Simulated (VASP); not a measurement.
# Atoms in FeSb

FeSb (space group Amm2, No. 38); a = 5.359 Å, b = 3.983 Å and c = 7.701 Å. Cell and atoms were relaxed with PBEsol+U in VASP.

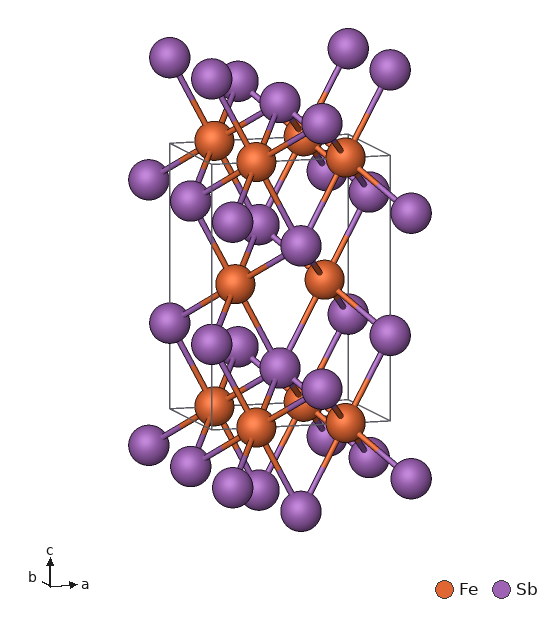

Thin lines mark the conventional cell. Atoms beyond the cell are drawn where they complete the neighbours of those inside.

**How many Sb atoms surround each Fe, and how are they arranged?** Six Sb, at the corners of a distorted octahedron, 2.76–2.83 Å away.

**And seen from Sb: to which atoms is it bound?** To six Fe.

**Which formula do these two numbers give?** Each Fe has 6 bonds to Sb and each Sb has 6 to Fe, so there is 6/6 = 1 Sb for each Fe: FeSb.

The relaxed cell's volume is 12.2 % larger than the measured one.

Measured cost: 1.8 min on 8 MPI ranks of Intel Xeon 6975P-C (Granite Rapids), shared host (VASP, cell relaxation, PBEsol+U, spin-polarised, FeSb, 8 atoms, k-mesh 6×6×6, cutoff 400 eV).
